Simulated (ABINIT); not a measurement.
**A GW run on LiTaO3 (R3c) in ABINIT, with inputs changed**

A base run on LiTaO3 (R3c), then changed inputs.

Calculated with ABINIT 10.8.3; LDA and many-body steps on it, plane waves.

### 1. Starting point

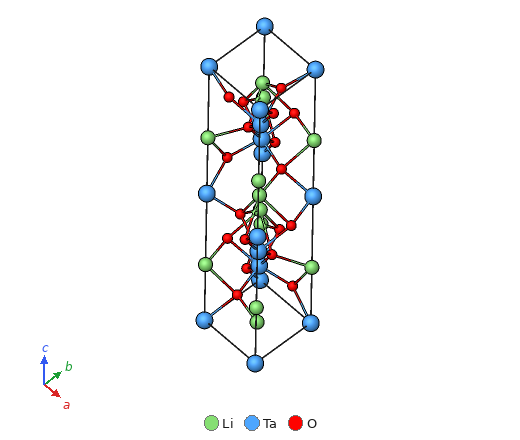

The cell as given, slightly off an axis (lithium green, tantalum blue, oxygen red). This picture shows the conventional cell, with its axes. Bonds to atoms that aren't drawn are left out. Some periodic images of atoms are drawn too.

The cell and positions come from the Crystallography Open Database and are kept as given unless a step says otherwise. Spin-orbit coupling is left out unless a step names it.

### 2. Screening, 2×2×2 mesh, 69 bands, screening to 87.1 eV

This step: ABINIT 10.8.3; RPA screening on LDA, plane waves, norm-conserving pseudopotentials.

The RPA dielectric matrix is built and inverted for each q.

File run.abi:

```
acell 3*1.0 Angstrom
rprim 
  2.576999999999 1.487831643701 4.594333333300
  -2.576999999999 1.487831643701 4.594333333300
  -0.000000000000 -2.975663287402 4.594333333300
ntypat 3
znucl 3 73 8
natom 10
typat 1 1 2 2 3 3 3 3 3 3
xred 
  0.280800000000 0.280800000000 0.280800000000
  0.780800000000 0.780800000000 0.780800000000
  0.000900000000 0.000900000000 0.000900000000
  0.500900000000 0.500900000000 0.500900000000
  0.119270000000 0.363700000000 0.726430000000
  0.726430000000 0.119270000000 0.363700000000
  0.363700000000 0.726430000000 0.119270000000
  0.226430000000 0.863700000000 0.619270000000
  0.863700000000 0.619270000000 0.226430000000
  0.619270000000 0.226430000000 0.863700000000
pp_dirpath "pseudos"
pseudos "Li.upf, Ta.upf, O.upf"
ecut 36
ngkpt 2 2 2
nshiftk 1
shiftk 0 0 0
kptopt 1
chksymbreak 0
istwfk *1
occopt 1
irdwfk 1
optdriver 3
nband 69
ecuteps 3.2
inclvkb 2
awtr 1
symchi 1
indata_prefix "in"
outdata_prefix "out"
tmpdata_prefix "tmp"
```

Started as:

```sh
> OMP_NUM_THREADS=1 mpirun -n 4 abinit run.abi > log
```

Log:

```text
.Version 10.8.3 of ABINIT. v10.8.2 released Aug 2026.

 Symmetries : space group R3 c (#161); Bravais hR (rhombohedral)
[... echo of the input left out ...]
== DATASET  1 ==================================================================
-   mpi_nproc: 4, omp_nthreads: 1 (-1 if OMP is not activated)

--- !DatasetInfo
iteration_state: {dtset: 1, }
dimensions: {natom: 10, nkpt: 4, mband: 69, nsppol: 1, nspinor: 1, nspden: 1, mpw: 7372, }
cutoff_energies: {ecut:  36.0, pawecutdg:  -1.0, }
electrons: {nelect:   6.80000000E+01, charge:   0.00000000E+00, occopt:   1.00000000E+00, tsmear:   1.00000000E-02, }

 SCREENING: Calculation of the susceptibility and dielectric matrices

 Based on a program developped by R.W. Godby, V. Olevano, G. Onida, and L. Reining.
 Incorporated in ABINIT by V. Olevano, G.-M. Rignanese, and M. Torrent.
.Using double precision arithmetic ; gwpc =  8

[... cell and pseudopotentials left out ...]
--------------------------------------------------------------------------------

 ==== K-mesh for the wavefunctions ====
 Number of points in the irreducible wedge :     4
[... list of points left out ...]
 Together with  6 symmetry operations and time-reversal symmetry
 yields     8 points in the full Brillouin Zone.

 ==== Q-mesh for the screening function ====
 Number of points in the irreducible wedge :     4
[... list of points left out ...]
 Together with  6 symmetry operations and time-reversal symmetry
 yields     8 points in the full Brillouin Zone.

 setmesh: FFT mesh size selected  =    40x   40x   40
          total number of points  =        64000

 vcoul_init : cutoff-mode = AUXILIARY_FUNCTION
 q-points for optical limit:   1
     1)      0.000010    0.000020    0.000030

- screening: taking advantage of time-reversal symmetry
- Maximum band index for partially occupied states nbvw = 34
- Remaining bands to be divided among processors   nbcw = 35
- Number of bands treated by each node ~8

 Number of electrons calculated from density =   68.0000; Expected =   68.0000
 average of density, n =  0.095339
 r_s =    1.3579
 omega_plasma =   29.7845 [eV]

 calculating chi0 at frequencies [eV] :
  1    0.000000E+00    0.000000E+00
  2    0.000000E+00    2.978453E+01

--------------------------------------------------------------------------------
  q-point number  1        q = ( 0.000000, 0.000000, 0.000000) [r.l.u.]
--------------------------------------------------------------------------------
[... chi0 elements left out ...]
 For q-point:  0.000010 0.000020 0.000030
  dielectric constant =   5.2263
  dielectric constant without local fields =   5.5712

  Average fulfillment of the sum rule on Im[epsilon] for q-point    1 :     29.10  [%]
[... wings left out ...]
  q-point number  2        q = ( 0.500000, 0.000000, 0.000000) [r.l.u.]
--------------------------------------------------------------------------------
[... chi0 elements left out ...]
  Average fulfillment of the sum rule on Im[epsilon] for q-point    2 :     38.80  [%]

 [... 2 further q-points ...]
```

Wall time 21 s (4 MPI ranks of Arm Neoverse V1, shared host); peak memory 1.5 GiB; 82 s of CPU time.

Numbers from this step:

```yaml
eps_infinity_with_local_fields_on_this_mesh_along_the_program_s_q_direction: 5.226
the_same_without_local_fields: 5.571
plasma_frequency: 29.78 eV
plane_waves_in_the_screening_matrix: 193
```

Local fields lower ε∞ by 6 %. On a Γ-centred mesh this coarse the value itself is usually too large, while a short band sum pulls it down.

### 3. Base

The self-energy is evaluated for the states that the input lists, and the levels follow from it, in one-shot runs by the linearised quasiparticle equation.

This step: G0W0 on LDA, plane waves, norm-conserving pseudopotentials.

Edit run.abi of step 2 so:

```diff
@@ -31,8 +31,15 @@
 irdwfk 1
-optdriver 3
+optdriver 4
 nband 69
+gwcalctyp 0
+ecutsigx 36
+symsigma 1
+nkptgw 1
+kptgw 
+  0.0000000000 0.0000000000 0.0000000000
+bdgw 
+  33 36
 ecuteps 3.2
-inclvkb 2
-awtr 1
-symchi 1
+irdscr 1
+ppmodel 1
 indata_prefix "in"
```

Log:

```text
.Version 10.8.3 of ABINIT. v10.8.2 released Aug 2026.

 Symmetries : space group R3 c (#161); Bravais hR (rhombohedral)
[... echo of the input left out ...]
== DATASET  1 ==================================================================
-   mpi_nproc: 4, omp_nthreads: 1 (-1 if OMP is not activated)

--- !DatasetInfo
iteration_state: {dtset: 1, }
dimensions: {natom: 10, nkpt: 4, mband: 69, nsppol: 1, nspinor: 1, nspden: 1, mpw: 7372, }
cutoff_energies: {ecut:  36.0, pawecutdg:  -1.0, }
electrons: {nelect:   6.80000000E+01, charge:   0.00000000E+00, occopt:   1.00000000E+00, tsmear:   1.00000000E-02, }

 SIGMA: Calculation of the GW corrections

 Based on a program developped by R.W. Godby, V. Olevano, G. Onida, and L. Reining.
 Incorporated in ABINIT by V. Olevano, G.-M. Rignanese, and M. Torrent.
.Using double precision arithmetic ; gwpc =  8

[... cell and pseudopotentials left out ...]
--------------------------------------------------------------------------------

 ==== K-mesh for the wavefunctions ====
 Number of points in the irreducible wedge :     4
[... list of points left out ...]
 Together with  6 symmetry operations and time-reversal symmetry
 yields     8 points in the full Brillouin Zone.

 ==== Q-mesh for screening function ====
 Number of points in the irreducible wedge :     4
[... list of points left out ...]
 Together with  6 symmetry operations and time-reversal symmetry
 yields     8 points in the full Brillouin Zone.

 vcoul_init : cutoff-mode = AUXILIARY_FUNCTION
 q-points for optical limit:   1
     1)      0.000010    0.000020    0.000030
 setmesh: FFT mesh size selected  =    60x   60x   60
          total number of points  =       216000

 Number of electrons calculated from density =   68.0000; Expected =   68.0000
 average of density, n =  0.095339
 r_s =    1.3579
 omega_plasma =   29.7845 [eV]

 === KS Band Gaps ===
  >>>> For spin  1
   Minimum direct gap =   3.8169 [eV], located at k-point      :   0.0000  0.0000  0.0000
   Fundamental gap    =   3.8169 [eV], Top of valence bands at :   0.0000  0.0000  0.0000
                                       Bottom of conduction at :   0.0000  0.0000  0.0000
 SIGMA fundamental parameters:
 PLASMON POLE MODEL  1
 number of plane-waves for SigmaX                 7325
 number of plane-waves for SigmaC and W            193
 number of plane-waves for wavefunctions          7325
 number of bands                                    69
 number of independent spin polarizations            1
 number of spinorial components                      1
 number of k-points in IBZ                           4
 number of q-points in IBZ                           4
 number of symmetry operations                       6
 number of k-points in BZ                            8
 number of q-points in BZ                            8
 number of frequencies for dSigma/dE                 9
 frequency step for dSigma/dE [eV]                0.25
 number of omega for Sigma on real axis              0
 max omega for Sigma on real axis  [eV]           0.00
 zcut for avoiding poles [eV]                     0.10

 EPSILON^-1 parameters (SCR file):
 dimension of the eps^-1 matrix on file            193
 dimension of the eps^-1 matrix used               193
 number of plane-waves for wavefunctions          7325
 number of bands                                    69
 number of q-points in IBZ                           4
 number of frequencies                               2
 number of real frequencies                          1
 number of imag frequencies                          1

 matrix elements of self-energy operator (all in [eV])

 Perturbative Calculation

--- !SelfEnergy_ee
iteration_state: {dtset: 1, }
kpoint     : [   0.000,    0.000,    0.000, ]
spin       : 1
KS_gap     :    3.817
QP_gap     :    6.139
Delta_QP_KS:    2.323
data: !SigmaeeData |
     Band     E0 <VxcDFT>   SigX SigC(E0)      Z dSigC/dE  Sig(E)    E-E0       E
       33   3.889 -19.702 -24.396   5.066   0.780  -0.282 -19.412   0.289   4.178
       34   3.889 -19.702 -24.396   5.066   0.780  -0.282 -19.412   0.289   4.178
       35   7.706 -15.956  -9.774  -3.050   0.834  -0.199 -13.344   2.612  10.318
       36   7.706 -15.956  -9.774  -3.050   0.834  -0.199 -13.344   2.612  10.318

== END DATASET(S) ==============================================================
================================================================================

 -outvars: echo values of variables after computation  --------
           etotal      0.0000000000E+00
            nband          69
             nkpt           4
          spgroup         161
 [... the other variables as echoed above ...]

 Calculation completed.
```

Run time: 4.4 s. Hardware: 4 MPI ranks; peak memory 0.83 GiB.

Numbers from this step:

```
G0W0 gap on the points computed              : 6.14 eV
starting gap on the mesh                     : 3.817 eV
k of the valence top                         : 0, 0, 0
k of the conduction bottom                   : 0, 0, 0
Z at the valence top                         : 0.78
Z at the conduction bottom                   : 0.834
least direct G0W0 gap on the computed points : 6.14 eV
```

The gap on the mesh goes from 3.82 eV to 6.14 eV, a correction of +2.32 eV.

### 4. Scissors in G

Edit run.abi of step 3 so:

```diff
@@ -44,2 +44,3 @@
 ppmodel 1
+mbpt_sciss 0.5 eV
 indata_prefix "in"
```

Log:

```text
.Version 10.8.3 of ABINIT. v10.8.2 released Aug 2026.

 Symmetries : space group R3 c (#161); Bravais hR (rhombohedral)
[... echo of the input left out ...]
== DATASET  1 ==================================================================
-   mpi_nproc: 4, omp_nthreads: 1 (-1 if OMP is not activated)

--- !DatasetInfo
iteration_state: {dtset: 1, }
dimensions: {natom: 10, nkpt: 4, mband: 69, nsppol: 1, nspinor: 1, nspden: 1, mpw: 7372, }
cutoff_energies: {ecut:  36.0, pawecutdg:  -1.0, }
electrons: {nelect:   6.80000000E+01, charge:   0.00000000E+00, occopt:   1.00000000E+00, tsmear:   1.00000000E-02, }

 SIGMA: Calculation of the GW corrections

 Based on a program developped by R.W. Godby, V. Olevano, G. Onida, and L. Reining.
 Incorporated in ABINIT by V. Olevano, G.-M. Rignanese, and M. Torrent.
.Using double precision arithmetic ; gwpc =  8

[... cell and pseudopotentials left out ...]
--------------------------------------------------------------------------------

 ==== K-mesh for the wavefunctions ====
 Number of points in the irreducible wedge :     4
[... list of points left out ...]
 Together with  6 symmetry operations and time-reversal symmetry
 yields     8 points in the full Brillouin Zone.

 ==== Q-mesh for screening function ====
 Number of points in the irreducible wedge :     4
[... list of points left out ...]
 Together with  6 symmetry operations and time-reversal symmetry
 yields     8 points in the full Brillouin Zone.

 vcoul_init : cutoff-mode = AUXILIARY_FUNCTION
 q-points for optical limit:   1
     1)      0.000010    0.000020    0.000030
 setmesh: FFT mesh size selected  =    60x   60x   60
          total number of points  =       216000

 Number of electrons calculated from density =   68.0000; Expected =   68.0000
[...]
number of q-points in IBZ                           4
 number of symmetry operations                       6
 number of k-points in BZ                            8
 number of q-points in BZ                            8
 number of frequencies for dSigma/dE                 9
 frequency step for dSigma/dE [eV]                0.25
 number of omega for Sigma on real axis              0
 max omega for Sigma on real axis  [eV]           0.00
 zcut for avoiding poles [eV]                     0.10
 scissor energy [eV]                              0.50

 EPSILON^-1 parameters (SCR file):
 dimension of the eps^-1 matrix on file            193
 dimension of the eps^-1 matrix used               193
 number of plane-waves for wavefunctions          7325
 number of bands                                    69
 number of q-points in IBZ                           4
 number of frequencies                               2
 number of real frequencies                          1
 number of imag frequencies                          1

 matrix elements of self-energy operator (all in [eV])

 Perturbative Calculation

--- !SelfEnergy_ee
iteration_state: {dtset: 1, }
kpoint     : [   0.000,    0.000,    0.000, ]
spin       : 1
KS_gap     :    3.817
QP_gap     :    6.199
Delta_QP_KS:    2.383
data: !SigmaeeData |
     Band     E0 <VxcDFT>   SigX SigC(E0)      Z dSigC/dE  Sig(E)    E-E0       E
       33   3.889 -19.702 -24.396   5.081   0.780  -0.282 -19.400   0.301   4.190
       34   3.889 -19.702 -24.396   5.081   0.780  -0.282 -19.400   0.301   4.190
       35   7.706 -15.956  -9.774  -3.065   0.835  -0.198 -13.271   2.684  10.390
       36   7.706 -15.956  -9.774  -3.065   0.835  -0.198 -13.271   2.684  10.390

== END DATASET(S) ==============================================================
================================================================================

 -outvars: echo values of variables after computation  --------
           etotal      0.0000000000E+00
            nband          69
             nkpt           4
          spgroup         161
 [... the other variables as echoed above ...]

 Calculation completed.
```

Wall time 4.4 s (4 MPI ranks); peak memory 0.83 GiB.

This step gave:

| Item | Value |
| --- | --- |
| G0W0 gap on the points computed | 6.2 eV |
| starting gap on the mesh | 3.817 eV |
| k of the valence top | 0, 0, 0 |
| k of the conduction bottom | 0, 0, 0 |
| Z at the valence top | 0.78 |
| Z at the conduction bottom | 0.835 |
| least direct G0W0 gap on the computed points | 6.2 eV |

### 5. Fewer bands in the self-energy

Edit run.abi of step 4 so:

```diff
@@ -32,3 +32,3 @@
 optdriver 4
-nband 69
+nband 54
 gwcalctyp 0
@@ -44,3 +44,2 @@
 ppmodel 1
-mbpt_sciss 0.5 eV
 indata_prefix "in"
```

Log:

```text
.Version 10.8.3 of ABINIT. v10.8.2 released Aug 2026.

 Symmetries : space group R3 c (#161); Bravais hR (rhombohedral)
[... echo of the input left out ...]
== DATASET  1 ==================================================================
-   mpi_nproc: 4, omp_nthreads: 1 (-1 if OMP is not activated)

--- !DatasetInfo
iteration_state: {dtset: 1, }
dimensions: {natom: 10, nkpt: 4, mband: 54, nsppol: 1, nspinor: 1, nspden: 1, mpw: 7372, }
cutoff_energies: {ecut:  36.0, pawecutdg:  -1.0, }
electrons: {nelect:   6.80000000E+01, charge:   0.00000000E+00, occopt:   1.00000000E+00, tsmear:   1.00000000E-02, }

 SIGMA: Calculation of the GW corrections

 Based on a program developped by R.W. Godby, V. Olevano, G. Onida, and L. Reining.
 Incorporated in ABINIT by V. Olevano, G.-M. Rignanese, and M. Torrent.
.Using double precision arithmetic ; gwpc =  8

[... cell and pseudopotentials left out ...]
--------------------------------------------------------------------------------

 ==== K-mesh for the wavefunctions ====
 Number of points in the irreducible wedge :     4
[... list of points left out ...]
 Together with  6 symmetry operations and time-reversal symmetry
 yields     8 points in the full Brillouin Zone.

 ==== Q-mesh for screening function ====
 Number of points in the irreducible wedge :     4
[... list of points left out ...]
 Together with  6 symmetry operations and time-reversal symmetry
 yields     8 points in the full Brillouin Zone.

 vcoul_init : cutoff-mode = AUXILIARY_FUNCTION
 q-points for optical limit:   1
     1)      0.000010    0.000020    0.000030
 setmesh: FFT mesh size selected  =    60x   60x   60
          total number of points  =       216000

 Number of electrons calculated from density =   68.0000; Expected =   68.0000
[...]
number of k-points in IBZ                           4
 number of q-points in IBZ                           4
 number of symmetry operations                       6
 number of k-points in BZ                            8
 number of q-points in BZ                            8
 number of frequencies for dSigma/dE                 9
 frequency step for dSigma/dE [eV]                0.25
 number of omega for Sigma on real axis              0
 max omega for Sigma on real axis  [eV]           0.00
 zcut for avoiding poles [eV]                     0.10

 EPSILON^-1 parameters (SCR file):
 dimension of the eps^-1 matrix on file            193
 dimension of the eps^-1 matrix used               193
 number of plane-waves for wavefunctions          7325
 number of bands                                    69
 number of q-points in IBZ                           4
 number of frequencies                               2
 number of real frequencies                          1
 number of imag frequencies                          1

 matrix elements of self-energy operator (all in [eV])

 Perturbative Calculation

--- !SelfEnergy_ee
iteration_state: {dtset: 1, }
kpoint     : [   0.000,    0.000,    0.000, ]
spin       : 1
KS_gap     :    3.817
QP_gap     :    6.220
Delta_QP_KS:    2.403
data: !SigmaeeData |
     Band     E0 <VxcDFT>   SigX SigC(E0)      Z dSigC/dE  Sig(E)    E-E0       E
       33   3.889 -19.702 -24.396   5.271   0.783  -0.278 -19.250   0.452   4.340
       34   3.889 -19.702 -24.396   5.271   0.783  -0.278 -19.250   0.452   4.340
       35   7.706 -15.956  -9.774  -2.778   0.839  -0.192 -13.101   2.854  10.560
       36   7.706 -15.956  -9.774  -2.778   0.839  -0.192 -13.101   2.854  10.560

== END DATASET(S) ==============================================================
================================================================================

 -outvars: echo values of variables after computation  --------
           etotal      0.0000000000E+00
            nband          54
             nkpt           4
          spgroup         161
 [... the other variables as echoed above ...]

 Calculation completed.
```

Run time: 4.2 s. Hardware: 4 MPI ranks; peak memory 0.82 GiB.

This step gave:

- G0W0 gap on the points computed: 6.220 eV
- starting gap on the mesh: 3.817 eV
- k of the valence top: 0, 0, 0
- k of the conduction bottom: 0, 0, 0
- Z at the valence top: 0.783
- Z at the conduction bottom: 0.839
- least direct G0W0 gap on the computed points: 6.220 eV

### 6. No symmetry in the self-energy

Edit run.abi of step 5 so:

```diff
@@ -32,6 +32,6 @@
 optdriver 4
-nband 54
+nband 69
 gwcalctyp 0
 ecutsigx 36
-symsigma 1
+symsigma 0
 nkptgw 1
```

Log:

```text
.Version 10.8.3 of ABINIT. v10.8.2 released Aug 2026.

 Symmetries : space group R3 c (#161); Bravais hR (rhombohedral)
[... echo of the input left out ...]
== DATASET  1 ==================================================================
-   mpi_nproc: 4, omp_nthreads: 1 (-1 if OMP is not activated)

--- !DatasetInfo
iteration_state: {dtset: 1, }
dimensions: {natom: 10, nkpt: 4, mband: 69, nsppol: 1, nspinor: 1, nspden: 1, mpw: 7372, }
cutoff_energies: {ecut:  36.0, pawecutdg:  -1.0, }
[...]
34   3.889 -19.702 -24.396   5.065   0.780  -0.282 -19.412   0.289   4.178
       35   7.706 -15.956  -9.774  -3.049   0.834  -0.199 -13.343   2.612  10.318
       36   7.706 -15.956  -9.774  -3.050   0.834  -0.199 -13.344   2.611  10.317

== END DATASET(S) ==============================================================
================================================================================

 -outvars: echo values of variables after computation  --------
           etotal      0.0000000000E+00
            nband          69
             nkpt           4
          spgroup         161
 [... the other variables as echoed above ...]

 Calculation completed.
```

The job ended after 5.5 s (4 MPI ranks; peak memory 0.83 GiB).

This step gave:

* G0W0 gap on the points computed: 6.139 eV
* starting gap on the mesh: 3.817 eV
* k of the valence top: 0, 0, 0
* k of the conduction bottom: 0, 0, 0
* least direct G0W0 gap on the computed points: 6.139 eV

Against G0W0 in ABINIT (2×2×2 mesh, 69 bands, screening to 87.1 eV, Godby-Needs plasmon pole), the gap moves by −0.001 eV.

(Part 1 of 2 ends here.)

[Paths, hosts, dates, memory and timing lines, banners, echoed tables and standing remarks are left out of the program output.]

[Logs are printed without paths, hosts, clocks, repeated set-up lines and the standing remarks that a program may print on its own settings, such as how far it seeks lower states.]

[Runs of the session that timed out or met a known fault of the program may be left out.]

[Hosts, paths, dates, database ids (printed as entryN), source tags and the programs' standing remarks are cut or masked in the printed files.]

[G0W0 gaps are taken among the corrected bands and points alone; a level outside them can change the order at an edge.]

[Where the unnamed code stands beside ABINIT at settings called matched, ABINIT's density can come from a denser mesh and the files from another edition; pairs whose starting gaps differed by over 0.03 eV were left out, so agreement reads better than it is.]
